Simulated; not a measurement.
**AlH4 (doublet): B2PLYP, RPA-PBE over a scan of the distance Al1–H4 along a hydrogen transfer, cc-pVDZ**

Aim: run AlH4 (doublet) with these functionals over a scan of the distance Al1–H4 along a hydrogen transfer, and hold them against the top wave-function level at the same points.

Method: cc-pVDZ, all electrons in the functionals, frozen cores in the correlation of double hybrids and RPA; program: unnamed code, Gaussian basis.

Plan: B2PLYP, RPA-PBE, at 1.475 Å; 1.586 Å; 1.685 Å; 1.784 Å; 1.883 Å; 1.982 Å; 2.081 Å; 2.180 Å; 2.279 Å.

8 further runs of the same task are left out: 8 for a known fault of the program.

### 1 The system

The geometry derives from fragments relaxed apart (PBE0/def2-TZVP) and kept rigid, so it is no stationary point. A hydrogen atom is moved between rigid fragments.

5 atoms, charge 0, spin multiplicity 2.

Atoms are counted from 1 here; the program's logs count them from 0.

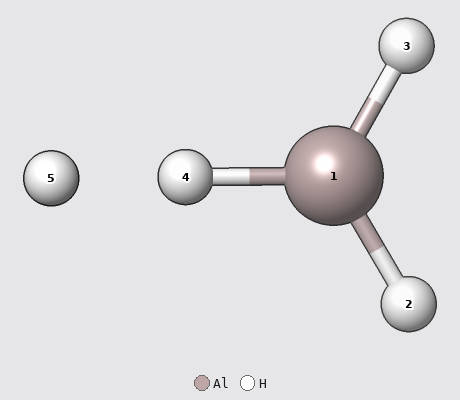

The structure; aluminium light grey, hydrogen white; atoms are numbered from 1 in the order of the file.

Coordinates:

```xyz
5

Al   -0.0983    0.0000    0.0000
H    -0.8912    1.3734    0.0000
H    -0.8912   -1.3734    0.0000
H     1.4876    0.0000    0.0000
H     2.9257    0.0000    0.0000
```

No dispersion term is added.

The geometry shown and the zero of energy belong to the point 1.586 Å. The yardstick, FCI, and other wave-function levels (R restricted, U unrestricted, valence and pair active spaces) come from earlier runs.

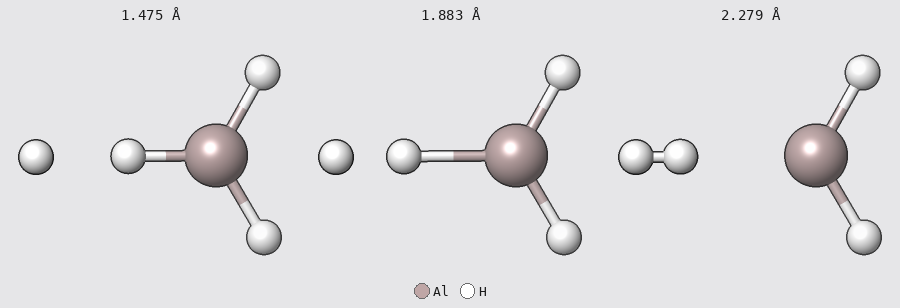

Three points of the scan; sticks are drawn by distance.

### 2 B2PLYP, 1.475 Å

The input, in.yaml:

```yaml
crystal:
  periodic: [false, false, false]
  atoms:
    - {symbol: Al, position_ang: [-0.094678, 0.000000, 0.000000]}
    - {symbol: H, position_ang: [-0.887602, 1.373384, 0.000000]}
    - {symbol: H, position_ang: [-0.887602, -1.373384, 0.000000]}
    - {symbol: H, position_ang: [1.380322, 0.000000, 0.000000]}
    - {symbol: H, position_ang: [2.929322, 0.000000, 0.000000]}
basis:
  gaussian: {orbitals: cc-pVDZ}
magnetization: {spin_polarized: true, initial_magnetization: 1}
hamiltonian: {xc: {name: B2PLYP}}
correlation: {electrons: outside_noble_gas}
```

Command:

```sh
dft run in.yaml --threads 1 --pin off --events-out ev --progress --plain --max-ram 2816MiB --backend cpu
```

The program printed:

```text
Functional definition: B2PLYP
  name "B2PLYP"
  cite "Grimme, J. Chem. Phys. 124, 034108 (2006) doi:10.1063/1.2148954"
  cite "Becke, Phys. Rev. A 38, 3098 (1988) doi:10.1103/PhysRevA.38.3098"
  cite "Lee, Yang & Parr, Phys. Rev. B 37, 785 (1988) doi:10.1103/PhysRevB.37.785"
  parameter a = 0.53
  parameter c = 0.27
  exchange = (1 - a)*b88_x + a*exact_x
  correlation = (1 - c)*lyp_c + c*(mp2_os + mp2_ss)
353 factors; integrals over basis functions are off by at most 1.1e-3 eV
mean field evaluation 1: about -6653.3908 eV, gradient 5.7e0 eV
mean field evaluation 2: about -6653.4004 eV, gradient 5.7e0 eV
mean field evaluation 4: about -6653.8576 eV, gradient 5.4e-1 eV
mean field evaluation 8: about -6653.8658 eV, gradient 7.0e-3 eV
mean field evaluation 16: about -6653.8658 eV, gradient 8.0e-6 eV
mean field -6653.86579587 eV, -244.5250578459 hartree, gradient 8.0e-6 eV, S^2 0.753109; 0 other end points of the search recorded, 0 dependent functions left out
5 core orbitals not correlated: weight in the atoms' cores, before any rotation towards them, 1.000 or more for the frozen orbitals, at most 0.000 for the correlated occupied ones
reference -6653.86595589 eV, -244.5250637266 hartree; 4, 3 occupied and 29, 30 virtual orbitals, 353 factors
second order -2.71111614 eV of doubles, -0.00000000 eV of singles
Total energy: -6654.59795725 eV, -244.5519642803 hartree
```

Run time: 0.79 s. Hardware: 1 thread of AMD EPYC 7R13, shared host.

From the report: ⟨S²⟩ of the determinant 0.753 (pure doublet: 0.75).

### 3 B2PLYP, 1.586 Å

The input, in.yaml:

```yaml
crystal:
  periodic: [false, false, false]
  atoms:
    - {symbol: Al, position_ang: [-0.098281, 0.000000, 0.000000]}
    - {symbol: H, position_ang: [-0.891205, 1.373384, 0.000000]}
    - {symbol: H, position_ang: [-0.891204, -1.373384, 0.000000]}
    - {symbol: H, position_ang: [1.487567, 0.000000, 0.000000]}
    - {symbol: H, position_ang: [2.925719, 0.000000, 0.000000]}
basis:
  gaussian: {orbitals: cc-pVDZ}
magnetization: {spin_polarized: true, initial_magnetization: 1}
hamiltonian: {xc: {name: B2PLYP}}
correlation: {electrons: outside_noble_gas}
```

Same command.

The program printed (excerpt; [...] marks lines left out):

```text
Functional definition: B2PLYP
  name "B2PLYP"
  cite "Grimme, J. Chem. Phys. 124, 034108 (2006) doi:10.1063/1.2148954"
  cite "Becke, Phys. Rev. A 38, 3098 (1988) doi:10.1103/PhysRevA.38.3098"
  cite "Lee, Yang & Parr, Phys. Rev. B 37, 785 (1988) doi:10.1103/PhysRevB.37.785"
[...]
355 factors; integrals over basis functions are off by at most 1.0e-3 eV
[...]
mean field -6653.97829802 eV, -244.5291922236 hartree, gradient 7.8e-6 eV, S^2 0.755651; 0 other end points of the search recorded, 0 dependent functions left out
5 core orbitals not correlated: weight in the atoms' cores, before any rotation towards them, 1.000 or more for the frozen orbitals, at most 0.000 for the correlated occupied ones
reference -6653.97845793 eV, -244.5291981004 hartree; 4, 3 occupied and 29, 30 virtual orbitals, 355 factors
second order -2.75740151 eV of doubles, -0.00000000 eV of singles
Total energy: -6654.72295634 eV, -244.5565579123 hartree
```

Run time: 0.95 s. Hardware: 1 thread of AMD EPYC 7R13, shared host.

From the report: ⟨S²⟩ of the determinant 0.756 (pure doublet: 0.75).

### 4 B2PLYP, 1.685 Å

The input, in.yaml:

```yaml
crystal:
  periodic: [false, false, false]
  atoms:
    - {symbol: Al, position_ang: [-0.101503, 0.000000, 0.000000]}
    - {symbol: H, position_ang: [-0.894427, 1.373384, 0.000000]}
    - {symbol: H, position_ang: [-0.894427, -1.373384, 0.000000]}
    - {symbol: H, position_ang: [1.583497, 0.000000, 0.000000]}
    - {symbol: H, position_ang: [2.922497, 0.000000, 0.000000]}
basis:
  gaussian: {orbitals: cc-pVDZ}
magnetization: {spin_polarized: true, initial_magnetization: 1}
hamiltonian: {xc: {name: B2PLYP}}
correlation: {electrons: outside_noble_gas}
```

Same command.

The program printed (excerpt; [...] marks lines left out):

```text
Functional definition: B2PLYP
  name "B2PLYP"
  cite "Grimme, J. Chem. Phys. 124, 034108 (2006) doi:10.1063/1.2148954"
  cite "Becke, Phys. Rev. A 38, 3098 (1988) doi:10.1103/PhysRevA.38.3098"
  cite "Lee, Yang & Parr, Phys. Rev. B 37, 785 (1988) doi:10.1103/PhysRevB.37.785"
[...]
354 factors; integrals over basis functions are off by at most 1.7e-3 eV
[...]
mean field -6653.97781507 eV, -244.5291744757 hartree, gradient 2.7e-6 eV, S^2 0.759924; 0 other end points of the search recorded, 0 dependent functions left out
5 core orbitals not correlated: weight in the atoms' cores, before any rotation towards them, 1.000 or more for the frozen orbitals, at most 0.000 for the correlated occupied ones
reference -6653.97797493 eV, -244.5291803506 hartree; 4, 3 occupied and 29, 30 virtual orbitals, 354 factors
second order -2.81093795 eV of doubles, -0.00000000 eV of singles
Total energy: -6654.73692818 eV, -244.5570713680 hartree
```

Run time: 0.85 s. Hardware: 1 thread of AMD EPYC 7R13, shared host.

From the report: ⟨S²⟩ of the determinant 0.760 (pure doublet: 0.75).

From 1.586 Å: -1.3 kJ/mol.

### 5 B2PLYP, 1.784 Å

The input, in.yaml:

```yaml
crystal:
  periodic: [false, false, false]
  atoms:
    - {symbol: Al, position_ang: [-0.104721, 0.000000, 0.000000]}
    - {symbol: H, position_ang: [-0.897645, 1.373384, 0.000000]}
    - {symbol: H, position_ang: [-0.897644, -1.373384, 0.000000]}
    - {symbol: H, position_ang: [1.679279, 0.000000, 0.000000]}
    - {symbol: H, position_ang: [2.919279, 0.000000, 0.000000]}
basis:
  gaussian: {orbitals: cc-pVDZ}
magnetization: {spin_polarized: true, initial_magnetization: 1}
hamiltonian: {xc: {name: B2PLYP}}
correlation: {electrons: outside_noble_gas}
```

The command is unchanged.

The program printed (excerpt; [...] marks lines left out):

```text
Functional definition: B2PLYP
  name "B2PLYP"
  cite "Grimme, J. Chem. Phys. 124, 034108 (2006) doi:10.1063/1.2148954"
  cite "Becke, Phys. Rev. A 38, 3098 (1988) doi:10.1103/PhysRevA.38.3098"
  cite "Lee, Yang & Parr, Phys. Rev. B 37, 785 (1988) doi:10.1103/PhysRevB.37.785"
[...]
354 factors; integrals over basis functions are off by at most 1.1e-3 eV
[...]
mean field -6653.95783563 eV, -244.5284402447 hartree, gradient 1.3e-6 eV, S^2 0.766094; 0 other end points of the search recorded, 0 dependent functions left out
5 core orbitals not correlated: weight in the atoms' cores, before any rotation towards them, 1.000 or more for the frozen orbitals, at most 0.000 for the correlated occupied ones
reference -6653.95799533 eV, -244.5284461135 hartree; 4, 3 occupied and 29, 30 virtual orbitals, 354 factors
second order -2.87081850 eV of doubles, -0.00000000 eV of singles
Total energy: -6654.73311632 eV, -244.5569312847 hartree
```

Run time: 0.73 s. Hardware: 1 thread of AMD EPYC 7R13, shared host.

From the report: ⟨S²⟩ of the determinant 0.766 (pure doublet: 0.75).

From 1.586 Å: -1.0 kJ/mol.

### 6 B2PLYP, 1.883 Å

The input, in.yaml:

```yaml
crystal:
  periodic: [false, false, false]
  atoms:
    - {symbol: Al, position_ang: [-0.107938, 0.000000, 0.000000]}
    - {symbol: H, position_ang: [-0.900862, 1.373384, 0.000000]}
    - {symbol: H, position_ang: [-0.900862, -1.373384, 0.000000]}
    - {symbol: H, position_ang: [1.775062, 0.000000, 0.000000]}
    - {symbol: H, position_ang: [2.916062, 0.000000, 0.000000]}
basis:
  gaussian: {orbitals: cc-pVDZ}
magnetization: {spin_polarized: true, initial_magnetization: 1}
hamiltonian: {xc: {name: B2PLYP}}
correlation: {electrons: outside_noble_gas}
```

The command is unchanged.

The program printed (excerpt; [...] marks lines left out):

```text
Functional definition: B2PLYP
  name "B2PLYP"
  cite "Grimme, J. Chem. Phys. 124, 034108 (2006) doi:10.1063/1.2148954"
  cite "Becke, Phys. Rev. A 38, 3098 (1988) doi:10.1103/PhysRevA.38.3098"
  cite "Lee, Yang & Parr, Phys. Rev. B 37, 785 (1988) doi:10.1103/PhysRevB.37.785"
[...]
354 factors; integrals over basis functions are off by at most 1.0e-3 eV
[...]
mean field -6653.98616007 eV, -244.5294811487 hartree, gradient 5.5e-6 eV, S^2 0.771023; 0 other end points of the search recorded, 0 dependent functions left out
5 core orbitals not correlated: weight in the atoms' cores, before any rotation towards them, 1.000 or more for the frozen orbitals, at most 0.000 for the correlated occupied ones
reference -6653.98631892 eV, -244.5294869864 hartree; 4, 3 occupied and 29, 30 virtual orbitals, 354 factors
second order -2.92809977 eV of doubles, -0.00000000 eV of singles
Total energy: -6654.77690586 eV, -244.5585405205 hartree
```

It took 0.86 s on 1 thread of AMD EPYC 7R13, shared host.

From the report: ⟨S²⟩ of the determinant 0.771 (pure doublet: 0.75).

From 1.586 Å: -5.2 kJ/mol.

### 7 B2PLYP, 1.982 Å

The input, in.yaml:

```yaml
crystal:
  periodic: [false, false, false]
  atoms:
    - {symbol: Al, position_ang: [-0.111156, 0.000000, 0.000000]}
    - {symbol: H, position_ang: [-0.904080, 1.373384, 0.000000]}
    - {symbol: H, position_ang: [-0.904079, -1.373384, 0.000000]}
    - {symbol: H, position_ang: [1.870844, 0.000000, 0.000000]}
    - {symbol: H, position_ang: [2.912844, 0.000000, 0.000000]}
basis:
  gaussian: {orbitals: cc-pVDZ}
magnetization: {spin_polarized: true, initial_magnetization: 1}
hamiltonian: {xc: {name: B2PLYP}}
correlation: {electrons: outside_noble_gas}
```

The command is unchanged.

The program printed (excerpt; [...] marks lines left out):

```text
Functional definition: B2PLYP
  name "B2PLYP"
  cite "Grimme, J. Chem. Phys. 124, 034108 (2006) doi:10.1063/1.2148954"
  cite "Becke, Phys. Rev. A 38, 3098 (1988) doi:10.1103/PhysRevA.38.3098"
  cite "Lee, Yang & Parr, Phys. Rev. B 37, 785 (1988) doi:10.1103/PhysRevB.37.785"
[...]
352 factors; integrals over basis functions are off by at most 1.2e-3 eV
[...]
mean field -6654.10807714 eV, -244.5339615184 hartree, gradient 4.6e-6 eV, S^2 0.769753; 0 other end points of the search recorded, 0 dependent functions left out
5 core orbitals not correlated: weight in the atoms' cores, before any rotation towards them, 1.000 or more for the frozen orbitals, at most 0.000 for the correlated occupied ones
reference -6654.10823365 eV, -244.5339672703 hartree; 4, 3 occupied and 29, 30 virtual orbitals, 352 factors
second order -2.96870847 eV of doubles, -0.00000000 eV of singles
Total energy: -6654.90978494 eV, -244.5634237367 hartree
```

It took 0.73 s on 1 thread of AMD EPYC 7R13, shared host.

From the report: ⟨S²⟩ of the determinant 0.770 (pure doublet: 0.75).

From 1.586 Å: -18.0 kJ/mol.

### 8 B2PLYP, 2.081 Å

The input, in.yaml:

```yaml
crystal:
  periodic: [false, false, false]
  atoms:
    - {symbol: Al, position_ang: [-0.114373, 0.000000, 0.000000]}
    - {symbol: H, position_ang: [-0.907297, 1.373384, 0.000000]}
    - {symbol: H, position_ang: [-0.907297, -1.373384, 0.000000]}
    - {symbol: H, position_ang: [1.966627, 0.000000, 0.000000]}
    - {symbol: H, position_ang: [2.909627, 0.000000, 0.000000]}
basis:
  gaussian: {orbitals: cc-pVDZ}
magnetization: {spin_polarized: true, initial_magnetization: 1}
hamiltonian: {xc: {name: B2PLYP}}
correlation: {electrons: outside_noble_gas}
```

Same command.

The program printed (excerpt; [...] marks lines left out):

```text
Functional definition: B2PLYP
  name "B2PLYP"
  cite "Grimme, J. Chem. Phys. 124, 034108 (2006) doi:10.1063/1.2148954"
  cite "Becke, Phys. Rev. A 38, 3098 (1988) doi:10.1103/PhysRevA.38.3098"
  cite "Lee, Yang & Parr, Phys. Rev. B 37, 785 (1988) doi:10.1103/PhysRevB.37.785"
[...]
352 factors; integrals over basis functions are off by at most 1.2e-3 eV
[...]
mean field -6654.31529468 eV, -244.5415766226 hartree, gradient 2.9e-6 eV, S^2 0.763327; 2 other end points of the search recorded, 0 dependent functions left out
5 core orbitals not correlated: weight in the atoms' cores, before any rotation towards them, 1.000 or more for the frozen orbitals, at most 0.000 for the correlated occupied ones
reference -6654.31544719 eV, -244.5415822271 hartree; 4, 3 occupied and 29, 30 virtual orbitals, 352 factors
second order -2.97543917 eV of doubles, -0.00000000 eV of singles
Total energy: -6655.11881576 eV, -244.5711054777 hartree
```

It took 0.91 s on 1 thread of AMD EPYC 7R13, shared host.

From the report: ⟨S²⟩ of the determinant 0.763 (pure doublet: 0.75).

From 1.586 Å: -38.2 kJ/mol.

### 9 B2PLYP, 2.180 Å

The input, in.yaml:

```yaml
crystal:
  periodic: [false, false, false]
  atoms:
    - {symbol: Al, position_ang: [-0.117591, 0.000000, 0.000000]}
    - {symbol: H, position_ang: [-0.910515, 1.373384, 0.000000]}
    - {symbol: H, position_ang: [-0.910514, -1.373384, 0.000000]}
    - {symbol: H, position_ang: [2.062409, 0.000000, 0.000000]}
    - {symbol: H, position_ang: [2.906409, 0.000000, 0.000000]}
basis:
  gaussian: {orbitals: cc-pVDZ}
magnetization: {spin_polarized: true, initial_magnetization: 1}
hamiltonian: {xc: {name: B2PLYP}}
correlation: {electrons: outside_noble_gas}
```

Launched as before.

The program printed (excerpt; [...] marks lines left out):

```text
Functional definition: B2PLYP
  name "B2PLYP"
  cite "Grimme, J. Chem. Phys. 124, 034108 (2006) doi:10.1063/1.2148954"
  cite "Becke, Phys. Rev. A 38, 3098 (1988) doi:10.1103/PhysRevA.38.3098"
  cite "Lee, Yang & Parr, Phys. Rev. B 37, 785 (1988) doi:10.1103/PhysRevB.37.785"
[...]
352 factors; integrals over basis functions are off by at most 1.1e-3 eV
[...]
mean field -6654.52978215 eV, -244.5494588917 hartree, gradient 1.6e-6 eV, S^2 0.757584; 2 other end points of the search recorded, 0 dependent functions left out
5 core orbitals not correlated: weight in the atoms' cores, before any rotation towards them, 1.000 or more for the frozen orbitals, at most 0.000 for the correlated occupied ones
reference -6654.52993055 eV, -244.5494643454 hartree; 4, 3 occupied and 29, 30 virtual orbitals, 352 factors
second order -2.94562424 eV of doubles, -0.00000000 eV of singles
Total energy: -6655.32524910 eV, -244.5786917629 hartree
```

Run time: 0.83 s. Hardware: 1 thread of AMD EPYC 7R13, shared host.

From the report: ⟨S²⟩ of the determinant 0.758 (pure doublet: 0.75).

From 1.586 Å: -58.1 kJ/mol.

### 10 B2PLYP, 2.279 Å

The input, in.yaml:

```yaml
crystal:
  periodic: [false, false, false]
  atoms:
    - {symbol: Al, position_ang: [-0.120808, 0.000000, 0.000000]}
    - {symbol: H, position_ang: [-0.913732, 1.373384, 0.000000]}
    - {symbol: H, position_ang: [-0.913732, -1.373384, 0.000000]}
    - {symbol: H, position_ang: [2.158192, 0.000000, 0.000000]}
    - {symbol: H, position_ang: [2.903192, 0.000000, 0.000000]}
basis:
  gaussian: {orbitals: cc-pVDZ}
magnetization: {spin_polarized: true, initial_magnetization: 1}
hamiltonian: {xc: {name: B2PLYP}}
correlation: {electrons: outside_noble_gas}
```

Launched as before.

The program printed (excerpt; [...] marks lines left out):

```text
Functional definition: B2PLYP
  name "B2PLYP"
  cite "Grimme, J. Chem. Phys. 124, 034108 (2006) doi:10.1063/1.2148954"
  cite "Becke, Phys. Rev. A 38, 3098 (1988) doi:10.1103/PhysRevA.38.3098"
  cite "Lee, Yang & Parr, Phys. Rev. B 37, 785 (1988) doi:10.1103/PhysRevB.37.785"
[...]
350 factors; integrals over basis functions are off by at most 1.3e-3 eV
[...]
mean field -6654.61001968 eV, -244.5524075667 hartree, gradient 3.0e-6 eV, S^2 0.754629; 2 other end points of the search recorded, 0 dependent functions left out
5 core orbitals not correlated: weight in the atoms' cores, before any rotation towards them, 1.000 or more for the frozen orbitals, at most 0.000 for the correlated occupied ones
reference -6654.61016537 eV, -244.5524129204 hartree; 4, 3 occupied and 29, 30 virtual orbitals, 350 factors
second order -2.89499975 eV of doubles, -0.00000000 eV of singles
Total energy: -6655.39181530 eV, -244.5811380256 hartree
```

Wall time 0.76 s (1 thread of AMD EPYC 7R13, shared host).

From the report: ⟨S²⟩ of the determinant 0.755 (pure doublet: 0.75).

From 1.586 Å: -64.5 kJ/mol.

### 11 RPA-PBE, 1.475 Å

The input, in.yaml:

```yaml
crystal:
  periodic: [false, false, false]
  atoms:
    - {symbol: Al, position_ang: [-0.094678, 0.000000, 0.000000]}
    - {symbol: H, position_ang: [-0.887602, 1.373384, 0.000000]}
    - {symbol: H, position_ang: [-0.887602, -1.373384, 0.000000]}
    - {symbol: H, position_ang: [1.380322, 0.000000, 0.000000]}
    - {symbol: H, position_ang: [2.929322, 0.000000, 0.000000]}
basis:
  gaussian: {orbitals: cc-pVDZ}
magnetization: {spin_polarized: true, initial_magnetization: 1}
hamiltonian: {xc: {name: PBE}}
correlation: {method: rpa, electrons: outside_noble_gas}
```

Same command.

The program printed (excerpt; [...] marks lines left out):

```text
Functional definition: PBE
  name "PBE"
  cite "Perdew, Burke & Ernzerhof, Phys. Rev. Lett. 77, 3865 (1996) doi:10.1103/PhysRevLett.77.3865"
  parent pbe
[...]
353 factors; integrals over basis functions are off by at most 1.1e-3 eV
[...]
mean field -6653.93634642 eV, -244.5276505309 hartree, gradient 1.8e-6 eV, S^2 0.751734; 0 other end points of the search recorded, 0 dependent functions left out
5 core orbitals not correlated: weight in the atoms' cores, before any rotation towards them, 1.000 or more for the frozen orbitals, at most 0.000 for the correlated occupied ones
reference -6642.35177286 eV, -244.1019253050 hartree; 4, 3 occupied and 29, 30 virtual orbitals, 353 factors
Total energy: -6647.89966049 eV, -244.3058064149 hartree
```

Run time: 0.76 s. Hardware: 1 thread of AMD EPYC 7R13, shared host.

From the report: ⟨S²⟩ of the determinant 0.752 (pure doublet: 0.75).

### 12 RPA-PBE, 1.586 Å

The input, in.yaml:

```yaml
crystal:
  periodic: [false, false, false]
  atoms:
    - {symbol: Al, position_ang: [-0.098281, 0.000000, 0.000000]}
    - {symbol: H, position_ang: [-0.891205, 1.373384, 0.000000]}
    - {symbol: H, position_ang: [-0.891204, -1.373384, 0.000000]}
    - {symbol: H, position_ang: [1.487567, 0.000000, 0.000000]}
    - {symbol: H, position_ang: [2.925719, 0.000000, 0.000000]}
basis:
  gaussian: {orbitals: cc-pVDZ}
magnetization: {spin_polarized: true, initial_magnetization: 1}
hamiltonian: {xc: {name: PBE}}
correlation: {method: rpa, electrons: outside_noble_gas}
```

The command is unchanged.

The program printed (excerpt; [...] marks lines left out):

```text
Functional definition: PBE
  name "PBE"
  cite "Perdew, Burke & Ernzerhof, Phys. Rev. Lett. 77, 3865 (1996) doi:10.1103/PhysRevLett.77.3865"
  parent pbe
[...]
355 factors; integrals over basis functions are off by at most 1.0e-3 eV
[...]
mean field -6654.12164512 eV, -244.5344601327 hartree, gradient 2.4e-6 eV, S^2 0.752888; 0 other end points of the search recorded, 0 dependent functions left out
5 core orbitals not correlated: weight in the atoms' cores, before any rotation towards them, 1.000 or more for the frozen orbitals, at most 0.000 for the correlated occupied ones
reference -6642.37742942 eV, -244.1028681660 hartree; 4, 3 occupied and 29, 30 virtual orbitals, 355 factors
Total energy: -6648.01142576 eV, -244.3099137125 hartree
```

Run time: 0.67 s. Hardware: 1 thread of AMD EPYC 7R13, shared host.

From the report: ⟨S²⟩ of the determinant 0.753 (pure doublet: 0.75).

### 13 RPA-PBE, 1.685 Å

The input, in.yaml:

```yaml
crystal:
  periodic: [false, false, false]
  atoms:
    - {symbol: Al, position_ang: [-0.101503, 0.000000, 0.000000]}
    - {symbol: H, position_ang: [-0.894427, 1.373384, 0.000000]}
    - {symbol: H, position_ang: [-0.894427, -1.373384, 0.000000]}
    - {symbol: H, position_ang: [1.583497, 0.000000, 0.000000]}
    - {symbol: H, position_ang: [2.922497, 0.000000, 0.000000]}
basis:
  gaussian: {orbitals: cc-pVDZ}
magnetization: {spin_polarized: true, initial_magnetization: 1}
hamiltonian: {xc: {name: PBE}}
correlation: {method: rpa, electrons: outside_noble_gas}
```

The command is unchanged.

The program printed (excerpt; [...] marks lines left out):

```text
Functional definition: PBE
  name "PBE"
  cite "Perdew, Burke & Ernzerhof, Phys. Rev. Lett. 77, 3865 (1996) doi:10.1103/PhysRevLett.77.3865"
  parent pbe
[...]
354 factors; integrals over basis functions are off by at most 1.7e-3 eV
[...]
mean field -6654.19876355 eV, -244.5372941826 hartree, gradient 2.6e-6 eV, S^2 0.754404; 1 other end points of the search recorded, 0 dependent functions left out
5 core orbitals not correlated: weight in the atoms' cores, before any rotation towards them, 1.000 or more for the frozen orbitals, at most 0.000 for the correlated occupied ones
reference -6642.28729371 eV, -244.0995557397 hartree; 4, 3 occupied and 29, 30 virtual orbitals, 354 factors
Total energy: -6648.02042576 eV, -244.3102444565 hartree
```

It took 1.2 s on 1 thread of AMD EPYC 7R13, shared host.

From the report: ⟨S²⟩ of the determinant 0.754 (pure doublet: 0.75).

From 1.586 Å: -0.9 kJ/mol.

[end of part 1 of 2]
